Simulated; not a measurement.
# Thermal expansion of InAs

InAs, cubic, space group F4̄3m (No. 216), with a = 6.026 Å. Computed with LDA phonons from the program in the quasi-harmonic approximation.

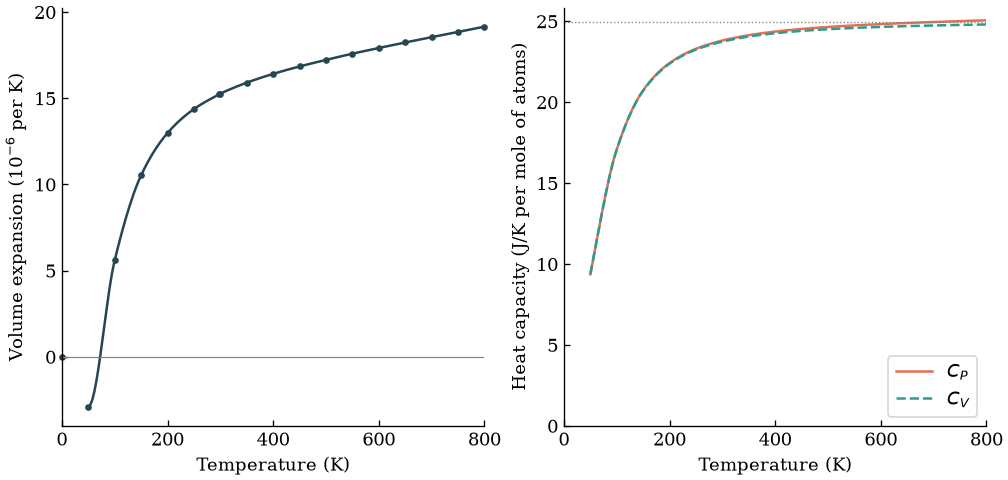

At 300 K the volume grows by 15.3 × 10⁻⁶ per kelvin, which is 5.1 × 10⁻⁶ for a length. Below about 70 K the coefficient is negative: there the crystal contracts as it warms. At 800 K the heat capacity at constant pressure exceeds that at constant volume by 0.3 J/K per mole of atoms. These are quasi-harmonic values: phonons at several volumes, no other anharmonic effects.

The run (DFPT phonons and thermal expansion, LDA, InAs, 2 atoms, k-mesh 12×12×12, cutoff 487.2 eV, q-mesh 4×4×4) took 31 min on 8 threads of Arm Neoverse V1, shared host.
